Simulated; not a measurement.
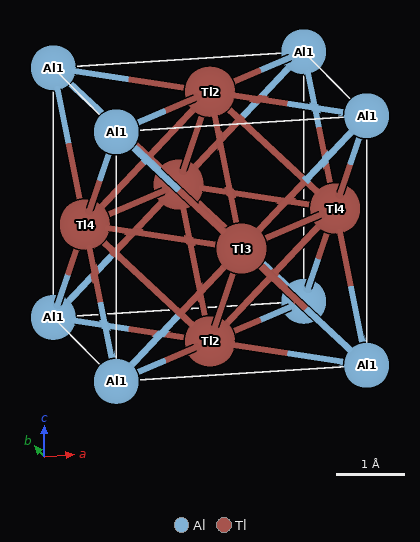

The starting structure (ball-and-stick view of the cell of the calculation, seen slightly off an axis; atoms are numbered from 1 in the order of the input).

## Geometry relaxation of AlTl3 (part 1 of 2)

AlTl3 (4 atoms in the cell), computed with DFT PBEsol, scalar-relativistic, plane waves, PAW, no spin polarisation.

The structure was made by swapping elements on the sites of another compound; it need not be a known phase. It belongs to a series of runs on one base structure; here: Cu -> Tl on all its sites, cell and atoms relaxed. Figures and captions count atoms from 1; the log counts them from 0 in places.

### The input
```yaml
crystal:
  lattice:
    - [3.8143916626, 0.0, 0.0]
    - [0.0, 3.8143916626, 0.0]
    - [0.0, 0.0, 3.8143916626]
  atoms:
    - { symbol: Al, position: [0.0, 0.0, 0.0] }
    - { symbol: Tl, position: [0.5, 0.5, 0.0] }
    - { symbol: Tl, position: [0.5, 0.0, 0.5] }
    - { symbol: Tl, position: [0.0, 0.5, 0.5] }
basis:
  ecutwfc: 420
kpoints:
  mp_grid: { grid: [6, 6, 6] }
hamiltonian:
  xc: pbesol
scf:
  occupations: { method: gaussian, width: 0.1 }
output:
  forces: true
  stress: true
  eigenvalues: true
relax:
  adjacent_minimum: "off"
  f_tol: 0.05
  max_steps: 60
  cell: { stress_tol: 0.5 }
```

Machine: 1 thread of Arm Neoverse V2, 112 GiB of memory available, shared host.

Command:
```bash
dft run input.yaml --threads 1 --pin off --max-ram 2560MiB --backend cpu --events-out ev --progress --plain --runs-dir out
```

### What the program printed
```
Engine: dft, aarch64-unknown-linux-gnu
Pseudopotentials: kind: paw
Pseudopotential: Al, paw, valence charge 3, recommended cutoff 420 eV (normal), Al.paw
Pseudopotential: Tl, paw, valence charge 13, recommended cutoff 420 eV (normal), Tl.paw
Functional definition: PBEsol
  exchange = pbesol_x
  correlation = pbesol_c
Crystal: 4 atoms, lattice volume = 55.498 Å³
Basis set: ecut = 420 eV, 1045 PW (Γ), exchange–correlation on 54×54×54 points (8 copies of the dense FFT grid, shifted against one another)
Bands: 26, of which v1, the nominal top of the filled ones, is band 21 counted from 1 (20 counted from 0)
Symmetry: 48 space group operations
Space group: Pm-3m (ITA 221), of the structure as read, at distance tolerance 3.8e-5 Å
k-points: 20 of 216
Non-local potential: Al, projectors of the file, l = 0: 2, l = 1: 2, l = 2: 1
Non-local potential: Tl, projectors of the file, l = 0: 2, l = 1: 2, l = 2: 2, l = 3: 1
PAW form: soft (Blöchl's): semilocal exchange-correlation on the pseudo side does not see the compensation charge
PAW frozen core: Al, regenerated for the run's functional, and the local potential with it (the file was generated under x = pbe(κ = 0.804, μ = 0.2195149727645171), c = pbe(β = 0.06672455060314922))
PAW frozen core: Tl, regenerated for the run's functional, and the local potential with it (the file was generated under x = pbe(κ = 0.804, μ = 0.2195149727645171), c = pbe(β = 0.06672455060314922))
PAW one-centre angular grid: Al, 110 points (default); XC on 64 Gauss nodes
PAW one-centre angular grid: Tl, 590 points (default); XC on 64 Gauss nodes
Initial density: superposition of atomic densities (neutral atoms: chi_scale 0, normalization atom), corrected by the library's trained network
Initial wavefunctions: pseudopotential atomic-orbital guess
Functional: x = pbesol(κ = 0.804, μ = 0.12345679012345678), c = pbesol(β = 0.046)
SCF iter   1: F=—  HF=-34400.289423 eV  |F-HF|=—  |Δ(HF+E_count)|=         —  Δρ=5.14e-3  dr2=1.55e-2  ethr=1.77e-3  ⟨swp⟩=9.8  Hψ=3155  notcnv=0
preconditioner: auto → Kerker (q_TF=auto, 2.604 Å⁻¹)  [metal: Δε(μ)=0.083 eV  Ē_g=15.633 eV  σ=0.100 eV  W_gap=0.43  n_scr=18 (ndim 8)  ℏωp=32.3 eV  f_vac=0.000  D(μ)=2.04/eV (n_scr^D=18)]
SCF iter   2: F=—  HF=-34400.285841 eV  |F-HF|=—  |Δ(HF+E_count)|=   3.58e-3  Δρ=2.66e-3  dr2=3.76e-3  ethr=3.68e-5  ⟨swp⟩=2.9  Hψ=1089  notcnv=0
SCF iter   3: F=—  HF=-34400.284942 eV  |F-HF|=—  |Δ(HF+E_count)|=   8.99e-4  Δρ=6.30e-4  dr2=1.43e-4  ethr=8.95e-6  ⟨swp⟩=2.4  Hψ=950  notcnv=0
SCF iter   4: F=—  HF=-34400.284925 eV  |F-HF|=—  |Δ(HF+E_count)|=   1.68e-5  Δρ=8.42e-5  dr2=2.43e-6  ethr=3.40e-7  ⟨swp⟩=2.6  Hψ=895  notcnv=0
SCF iter   5: F=—  HF=-34400.284923 eV  |F-HF|=—  |Δ(HF+E_count)|=   2.07e-6  Δρ=1.59e-5  dr2=1.19e-7  ethr=5.78e-9  ⟨swp⟩=2.0  Hψ=925  notcnv=0
SCF iter   6: F=-34400.284923 eV  HF=-34400.284923 eV  |F-HF|=2.44e-9  |Δ(HF+E_count)|=   2.51e-8  Δρ=2.88e-6  dr2=4.56e-9  ethr=2.38e-10  ⟨swp⟩=9.1  Hψ=2448  notcnv=0
SCF 1 converged in 6 iterations: F = -34400.284923 eV  dr2 = 4.56e-9
  greatest PAW one-centre occupation: 0.964 electrons in one spin orbital (limit 2), on the Tl atom at site 3 (counted from 0), in its partial waves of l = 2
relax step   1: F+E_penalty+E_count = -34400.28492277 eV  Δ(F+E_penalty+E_count) = +0.000e0 eV  max|allowed force component| = 3.910e-29 eV/Å  Δτ_max = 0.0000 Å  P = +131.808 GPa  Ω = 55.498 Å³  (6 SCF iters, dr2 threshold 1.00e-7 eV, accepted)
Crystal: 4 atoms, lattice volume = 64.016 Å³
Basis set: ecut = 420 eV, 1237 PW (Γ), exchange–correlation on 54×54×54 points (8 copies of the dense FFT grid, shifted against one another)
Initial density: handed on by an earlier stage of this run
Initial wavefunctions: those handed on with the density
iter 1 solved again at ethr=4.50e-4 eV; its pass at ethr=3.10e-3 eV (dr2=1.89e-1 eV) is discarded
SCF iter   1: F=—  HF=-34405.526323 eV  |F-HF|=—  |Δ(HF+E_count)|=         —  Δρ=1.16e-2  dr2=1.90e-1  ethr=4.50e-4  ⟨swp⟩=1.1  Hψ=3242  notcnv=0
preconditioner: auto → Kerker (q_TF=auto, 2.543 Å⁻¹)  [metal: Δε(μ)=0.023 eV  Ē_g=14.686 eV  σ=0.100 eV  W_gap=0.13  n_scr=18 (ndim 8)  ℏωp=30.1 eV  f_vac=0.000  D(μ)=2.86/eV (n_scr^D=26)]
SCF iter   2: F=—  HF=-34405.483251 eV  |F-HF|=—  |Δ(HF+E_count)|=   4.31e-2  Δρ=6.98e-3  dr2=6.90e-2  ethr=4.50e-4  ⟨swp⟩=2.0  Hψ=580  notcnv=0
SCF iter   3: F=—  HF=-34405.461180 eV  |F-HF|=—  |Δ(HF+E_count)|=   2.21e-2  Δρ=9.49e-4  dr2=1.03e-3  ethr=1.64e-4  ⟨swp⟩=2.3  Hψ=811  notcnv=0  defer=1
SCF iter   4: F=—  HF=-34405.460852 eV  |F-HF|=—  |Δ(HF+E_count)|=   3.28e-4  Δρ=1.58e-4  dr2=1.94e-5  ethr=2.45e-6  ⟨swp⟩=2.5  Hψ=872  notcnv=0  defer=1
SCF iter   5: F=—  HF=-34405.460763 eV  |F-HF|=—  |Δ(HF+E_count)|=   8.87e-5  Δρ=4.84e-5  dr2=1.29e-6  ethr=4.62e-8  ⟨swp⟩=2.4  Hψ=939  notcnv=0  defer=1
SCF iter   6: F=-34405.460763 eV  HF=-34405.460763 eV  |F-HF|=5.94e-9  |Δ(HF+E_count)|=   1.70e-7  Δρ=7.28e-6  dr2=3.51e-8  ethr=9.52e-10  ⟨swp⟩=7.0  Hψ=2394  notcnv=0
SCF 2 converged in 6 iterations: F = -34405.460763 eV  dr2 = 3.51e-8
  greatest PAW one-centre occupation: 0.962 electrons in one spin orbital (limit 2), on the Tl atom at site 2 (counted from 0), in its partial waves of l = 2
relax step   2: F+E_penalty+E_count = -34405.46076288 eV  Δ(F+E_penalty+E_count) = -5.176e0 eV  max|allowed force component| = 6.048e-29 eV/Å  Δτ_max = 0.0000 Å  P = +69.963 GPa  Ω = 64.016 Å³  energy of the carried Pulay correction = -8.684e-3 eV  (6 SCF iters, dr2 threshold 4.00e-7 eV, accepted)
Crystal: 4 atoms, lattice volume = 73.365 Å³
Basis set: ecut = 420 eV, 1365 PW (Γ), exchange–correlation on 54×54×54 points (8 copies of the dense FFT grid, shifted against one another)
iter 1 solved again at ethr=2.89e-4 eV; its pass at ethr=3.10e-3 eV (dr2=1.21e-1 eV) is discarded
SCF iter   1: F=—  HF=-34408.433322 eV  |F-HF|=—  |Δ(HF+E_count)|=         —  Δρ=8.60e-3  dr2=1.22e-1  ethr=2.89e-4  ⟨swp⟩=1.0  Hψ=3164  notcnv=0
preconditioner: auto → Kerker (q_TF=auto, 2.486 Å⁻¹)  [metal: Δε(μ)=0.008 eV  Ē_g=13.766 eV  σ=0.100 eV  W_gap=0.04  n_scr=18 (ndim 8)  ℏωp=28.1 eV  f_vac=0.000  D(μ)=4.15/eV (n_scr^D=32)]
SCF iter   2: F=—  HF=-34408.406042 eV  |F-HF|=—  |Δ(HF+E_count)|=   2.73e-2  Δρ=5.09e-3  dr2=4.17e-2  ethr=2.89e-4  ⟨swp⟩=1.1  Hψ=522  notcnv=0
SCF iter   3: F=—  HF=-34408.392907 eV  |F-HF|=—  |Δ(HF+E_count)|=   1.31e-2  Δρ=8.25e-4  dr2=9.61e-4  ethr=9.93e-5  ⟨swp⟩=2.4  Hψ=731  notcnv=0
SCF iter   4: F=—  HF=-34408.392644 eV  |F-HF|=—  |Δ(HF+E_count)|=   2.63e-4  Δρ=1.49e-4  dr2=1.72e-5  ethr=2.29e-6  ⟨swp⟩=2.3  Hψ=806  notcnv=0
SCF iter   5: F=—  HF=-34408.392578 eV  |F-HF|=—  |Δ(HF+E_count)|=   6.62e-5  Δρ=4.14e-5  dr2=1.36e-6  ethr=4.10e-8  ⟨swp⟩=2.1  Hψ=916  notcnv=0
SCF iter   6: F=-34408.392578 eV  HF=-34408.392578 eV  |F-HF|=2.35e-8  |Δ(HF+E_count)|=   1.44e-7  Δρ=7.30e-6  dr2=6.48e-8  ethr=9.52e-10  ⟨swp⟩=6.0  Hψ=2309  notcnv=0
SCF 3 converged in 6 iterations: F = -34408.392578 eV  dr2 = 6.48e-8
  greatest PAW one-centre occupation: 0.961 electrons in one spin orbital (limit 2), on the Tl atom at site 3 (counted from 0), in its partial waves of l = 2
relax step   3: F+E_penalty+E_count = -34408.39257781 eV  Δ(F+E_penalty+E_count) = -2.932e0 eV  max|allowed force component| = 1.138e-29 eV/Å  Δτ_max = 0.0000 Å  P = +34.629 GPa  Ω = 73.365 Å³  energy of the carried Pulay correction = -1.690e-2 eV  (6 SCF iters, dr2 threshold 4.00e-7 eV, accepted)
Crystal: 4 atoms, lattice volume = 83.582 Å³
Basis set: ecut = 420 eV, 1647 PW (Γ), exchange–correlation on 54×54×54 points (8 copies of the dense FFT grid, shifted against one another)
iter 1 solved again at ethr=1.80e-4 eV; its pass at ethr=3.10e-3 eV (dr2=7.57e-2 eV) is discarded
SCF iter   1: F=—  HF=-34409.900159 eV  |F-HF|=—  |Δ(HF+E_count)|=         —  Δρ=6.84e-3  dr2=7.66e-2  ethr=1.80e-4  ⟨swp⟩=1.0  Hψ=3071  notcnv=0
preconditioner: auto → Kerker (q_TF=auto, 2.433 Å⁻¹)  [metal: Δε(μ)=0.019 eV  Ē_g=13.038 eV  σ=0.100 eV  W_gap=0.11  n_scr=18 (ndim 8)  ℏωp=26.3 eV  f_vac=0.000  D(μ)=4.82/eV (n_scr^D=56)]
SCF iter   2: F=—  HF=-34409.883047 eV  |F-HF|=—  |Δ(HF+E_count)|=   1.71e-2  Δρ=4.17e-3  dr2=2.70e-2  ethr=1.80e-4  ⟨swp⟩=1.1  Hψ=521  notcnv=0
SCF iter   3: F=—  HF=-34409.874702 eV  |F-HF|=—  |Δ(HF+E_count)|=   8.34e-3  Δρ=5.82e-4  dr2=3.91e-4  ethr=6.43e-5  ⟨swp⟩=2.4  Hψ=740  notcnv=0
SCF iter   4: F=—  HF=-34409.874707 eV  |F-HF|=—  |Δ(HF+E_count)|=   4.56e-6  Δρ=1.22e-4  dr2=1.42e-5  ethr=9.30e-7  ⟨swp⟩=2.3  Hψ=834  notcnv=0
SCF iter   5: F=—  HF=-34409.874707 eV  |F-HF|=—  |Δ(HF+E_count)|=   1.27e-8  Δρ=3.10e-5  dr2=1.18e-6  ethr=3.39e-8  ⟨swp⟩=2.2  Hψ=833  notcnv=0
SCF iter   6: F=-34409.874706 eV  HF=-34409.874706 eV  |F-HF|=4.87e-9  |Δ(HF+E_count)|=   2.11e-7  Δρ=5.79e-6  dr2=2.89e-8  ethr=9.52e-10  ⟨swp⟩=5.8  Hψ=2113  notcnv=0
SCF 4 converged in 6 iterations: F = -34409.874706 eV  dr2 = 2.89e-8
relax step   4: F+E_penalty+E_count = -34409.87470644 eV  Δ(F+E_penalty+E_count) = -1.482e0 eV  max|allowed force component| = 9.926e-30 eV/Å  Δτ_max = 0.0000 Å  P = +14.143 GPa  Ω = 83.582 Å³  energy of the carried Pulay correction = -2.465e-2 eV  (6 SCF iters, dr2 threshold 4.00e-7 eV, accepted)
Crystal: 4 atoms, lattice volume = 95.004 Å³
Basis set: ecut = 420 eV, 1863 PW (Γ), exchange–correlation on 54×54×54 points (8 copies of the dense FFT grid, shifted against one another)
iter 1 solved again at ethr=9.02e-5 eV; its pass at ethr=3.10e-3 eV (dr2=3.79e-2 eV) is discarded
SCF iter   1: F=—  HF=-34410.355727 eV  |F-HF|=—  |Δ(HF+E_count)|=         —  Δρ=5.73e-3  dr2=3.85e-2  ethr=9.02e-5  ⟨swp⟩=1.0  Hψ=2967  notcnv=0
preconditioner: auto → Kerker (q_TF=auto, 2.381 Å⁻¹)  [metal: Δε(μ)=0.089 eV  Ē_g=12.449 eV  σ=0.100 eV  W_gap=0.45  n_scr=18 (ndim 8)  ℏωp=24.7 eV  f_vac=0.000  D(μ)=3.39/eV (n_scr^D=26)]
SCF iter   2: F=—  HF=-34410.347030 eV  |F-HF|=—  |Δ(HF+E_count)|=   8.70e-3  Δρ=3.50e-3  dr2=1.47e-2  ethr=9.02e-5  ⟨swp⟩=1.1  Hψ=521  notcnv=0
SCF iter   3: F=—  HF=-34410.341919 eV  |F-HF|=—  |Δ(HF+E_count)|=   5.11e-3  Δρ=3.38e-4  dr2=1.16e-4  ethr=3.50e-5  ⟨swp⟩=2.6  Hψ=835  notcnv=0
SCF iter   4: F=—  HF=-34410.342346 eV  |F-HF|=—  |Δ(HF+E_count)|=   4.28e-4  Δρ=8.08e-5  dr2=6.54e-6  ethr=2.77e-7  ⟨swp⟩=2.4  Hψ=873  notcnv=0
SCF iter   5: F=—  HF=-34410.342346 eV  |F-HF|=—  |Δ(HF+E_count)|=   6.92e-8  Δρ=1.75e-5  dr2=4.45e-7  ethr=9.52e-10  ⟨swp⟩=6.2  Hψ=2411  notcnv=0
SCF iter   6: F=-34410.342346 eV  HF=-34410.342346 eV  |F-HF|=1.72e-8  |Δ(HF+E_count)|=   6.25e-8  Δρ=5.82e-6  dr2=4.89e-8  ethr=9.52e-10  ⟨swp⟩=4.0  Hψ=1515  notcnv=0
SCF 5 converged in 6 iterations: F = -34410.342346 eV  dr2 = 4.89e-8
  greatest PAW one-centre occupation: 0.965 electrons in one spin orbital (limit 2), on the Tl atom at site 2 (counted from 0), in its partial waves of l = 2
relax step   5: F+E_penalty+E_count = -34410.34234620 eV  Δ(F+E_penalty+E_count) = -4.676e-1 eV  max|allowed force component| = 3.507e-29 eV/Å  Δτ_max = 0.0000 Å  P = -0.028 GPa  Ω = 95.004 Å³  energy of the carried Pulay correction = -3.211e-2 eV  (6 SCF iters, dr2 threshold 4.00e-7 eV, accepted)
Basis set: ecut = 420 eV, 1863 PW (Γ), exchange–correlation on 64×64×64 points (8 copies of the dense FFT grid, shifted against one another)
Initial wavefunctions: pseudopotential atomic-orbital guess (no wavefunctions were taken with the density)
iter 1 solved again at ethr=1.57e-5 eV; its pass at ethr=3.10e-3 eV (dr2=6.60e-3 eV) is discarded
SCF iter   1: F=—  HF=-34410.628355 eV  |F-HF|=—  |Δ(HF+E_count)|=         —  Δρ=4.02e-3  dr2=6.46e-3  ethr=1.57e-5  ⟨swp⟩=2.0  Hψ=3276  notcnv=0
preconditioner: auto → Kerker (q_TF=auto, 2.381 Å⁻¹)  [metal: Δε(μ)=0.083 eV  Ē_g=12.342 eV  σ=0.100 eV  W_gap=0.41  n_scr=18 (ndim 8)  ℏωp=24.7 eV  f_vac=0.000  D(μ)=3.31/eV (n_scr^D=26)]
SCF iter   2: F=—  HF=-34410.625399 eV  |F-HF|=—  |Δ(HF+E_count)|=   2.96e-3  Δρ=1.71e-3  dr2=8.53e-4  ethr=1.54e-5  ⟨swp⟩=2.0  Hψ=820  notcnv=0
SCF iter   3: F=—  HF=-34410.625233 eV  |F-HF|=—  |Δ(HF+E_count)|=   1.66e-4  Δρ=3.44e-4  dr2=5.96e-5  ethr=2.03e-6  ⟨swp⟩=2.0  Hψ=879  notcnv=0
SCF iter   4: F=—  HF=-34410.625271 eV  |F-HF|=—  |Δ(HF+E_count)|=   3.81e-5  Δρ=3.07e-5  dr2=1.05e-6  ethr=1.42e-7  ⟨swp⟩=2.0  Hψ=638  notcnv=0
SCF iter   5: F=—  HF=-34410.625274 eV  |F-HF|=—  |Δ(HF+E_count)|=   2.29e-6  Δρ=8.13e-6  dr2=2.96e-8  ethr=2.50e-9  ⟨swp⟩=2.0  Hψ=945  notcnv=0
SCF iter   6: F=-34410.625274 eV  HF=-34410.625274 eV  |F-HF|=1.31e-10  |Δ(HF+E_count)|=   1.14e-8  Δρ=1.17e-6  dr2=9.28e-10  ethr=9.52e-12  ⟨swp⟩=4.2  Hψ=1669  notcnv=0
SCF 6 converged in 6 iterations: F = -34410.625274 eV  dr2 = 9.28e-10
  greatest PAW one-centre occupation: 0.961 electrons in one spin orbital (limit 2), on the Tl atom at site 2 (counted from 0), in its partial waves of l = 2
relax step   6: F+E_penalty+E_count = -34410.62527369 eV  Δ(F+E_penalty+E_count) = -2.829e-1 eV  max|allowed force component| = 3.034e-29 eV/Å  Δτ_max = 0.0000 Å  P = +4.640 GPa  Ω = 95.004 Å³  stress off target by 4.64e0 GPa  SCF on the basis re-selected at this cell (its energy is not comparable with the rows above)  (6 SCF iters)
basis re-selected at this cell: Δ(F+E_penalty+E_count) = -2.829e-1 eV, ΔP = +4.668 GPa vs the last step (what re-selecting the basis moved, of the pressure what is left beyond the Pulay correction that the steps carried, after the strain that the cell walked since its last selection, with what the two solves' SCF thresholds leave and, on support functions, any second-order correction that the steps lacked; it is no measure of the basis error at this ecutwfc). The dense FFT grid was sized anew with the basis: this SCF ran on 32×32×32 points, the steps before it on 27×27×27, so part of this shift can come from that change (see relax.cell in the input reference). This SCF's stress stands 4.64e0 GPa from its target on what of the cell is left free (relax.cell.stress_tol is 5.00e-1 GPa) and its largest allowed force component is 3.03e-29 eV/Å (relax.f_tol is 5.00e-2 eV/Å): not within both, so this SCF does not close the relaxation
Crystal: 4 atoms, lattice volume = 99.315 Å³
Basis set: ecut = 420 eV, 1935 PW (Γ), exchange–correlation on 64×64×64 points (8 copies of the dense FFT grid, shifted against one another)
iter 1 solved again at ethr=8.00e-6 eV; its pass at ethr=3.10e-3 eV (dr2=3.36e-3 eV) is discarded
SCF iter   1: F=—  HF=-34410.714256 eV  |F-HF|=—  |Δ(HF+E_count)|=         —  Δρ=1.41e-3  dr2=3.61e-3  ethr=8.00e-6  ⟨swp⟩=1.0  Hψ=2683  notcnv=0
preconditioner: auto → Kerker (q_TF=auto, 2.364 Å⁻¹)  [metal: Δε(μ)=0.046 eV  Ē_g=12.170 eV  σ=0.100 eV  W_gap=0.25  n_scr=26 (ndim 8)  ℏωp=24.1 eV  f_vac=0.000  D(μ)=3.71/eV (n_scr^D=26)]
SCF iter   2: F=—  HF=-34410.713298 eV  |F-HF|=—  |Δ(HF+E_count)|=   9.58e-4  Δρ=8.08e-4  dr2=1.09e-3  ethr=8.00e-6  ⟨swp⟩=2.0  Hψ=936  notcnv=0
SCF iter   3: F=—  HF=-34410.712962 eV  |F-HF|=—  |Δ(HF+E_count)|=   3.36e-4  Δρ=1.84e-4  dr2=3.94e-5  ethr=2.61e-6  ⟨swp⟩=2.5  Hψ=940  notcnv=0
SCF iter   4: F=—  HF=-34410.712972 eV  |F-HF|=—  |Δ(HF+E_count)|=   1.01e-5  Δρ=2.57e-5  dr2=6.24e-7  ethr=9.38e-8  ⟨swp⟩=2.8  Hψ=948  notcnv=0
SCF iter   5: F=-34410.712972 eV  HF=-34410.712972 eV  |F-HF|=1.35e-8  |Δ(HF+E_count)|=   1.21e-7  Δρ=5.64e-6  dr2=4.44e-8  ethr=9.52e-10  ⟨swp⟩=5.3  Hψ=2022  notcnv=0
SCF 7 converged in 5 iterations: F = -34410.712972 eV  dr2 = 4.44e-8
```
